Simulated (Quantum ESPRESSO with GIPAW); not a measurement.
# Chemical-shift anisotropy of ¹⁹F in Cs₂ZrF₆

Cs₂ZrF₆ (space group P3̄m1, No. 164). Shieldings were computed by the GIPAW method with PBEsol in Quantum ESPRESSO, after the atoms had been relaxed in the given cell. A straight line, fitted to 14 measured shifts of other solids with a scatter of 7.1 ppm, turns shielding into shift; the zero is CFCl₃. The plot shows what the F site would give in a powder that doesn't spin, from the shielding tensor alone; couplings to other nuclei are left out, and 4.6 ppm of broadening is added. The tensor is scaled by the slope of the line, as the shift is.

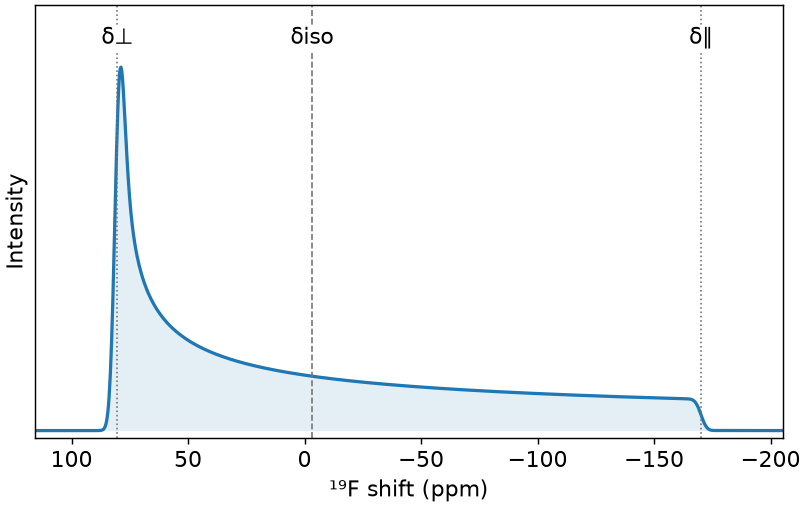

Each F atom has one Zr and four Cs at 2.02 to 3.32 Å. Two of the three principal shifts coincide, so the pattern has one high edge at δ⊥ = 80.4 ppm, where the field lies across the unique axis, and runs out at δ∥ = −170.2 ppm, where it lies along it. Far more crystallites have the axis across the field than along it, which is why the edge at δ⊥ is the high one. The span is 250.8 ppm and the skew 1.00; the mean of the three, −3.1 ppm, is where the line stands under fast magic-angle spinning. The most shielded direction (δ₃₃) points along the short bond to Zr.

Measured cost of this study's runs, whether or not they are used above (PBEsol, Cs2ZrF6, 9 atoms, k-mesh 3×3×3, cutoff 55 Ry), all on 4 MPI ranks of Arm Neoverse V1, shared host:

| program | run | wall time |
| --- | --- | --- |
| Quantum ESPRESSO's pw.x | SCF | 33 s |
| Quantum ESPRESSO's gipaw.x | NMR shieldings | 5.2 min |

Each time is that of one step. Some steps read the files of earlier runs, which need not all be listed here.

[This study's Quantum ESPRESSO runs used a patched development version (8.0dev).]
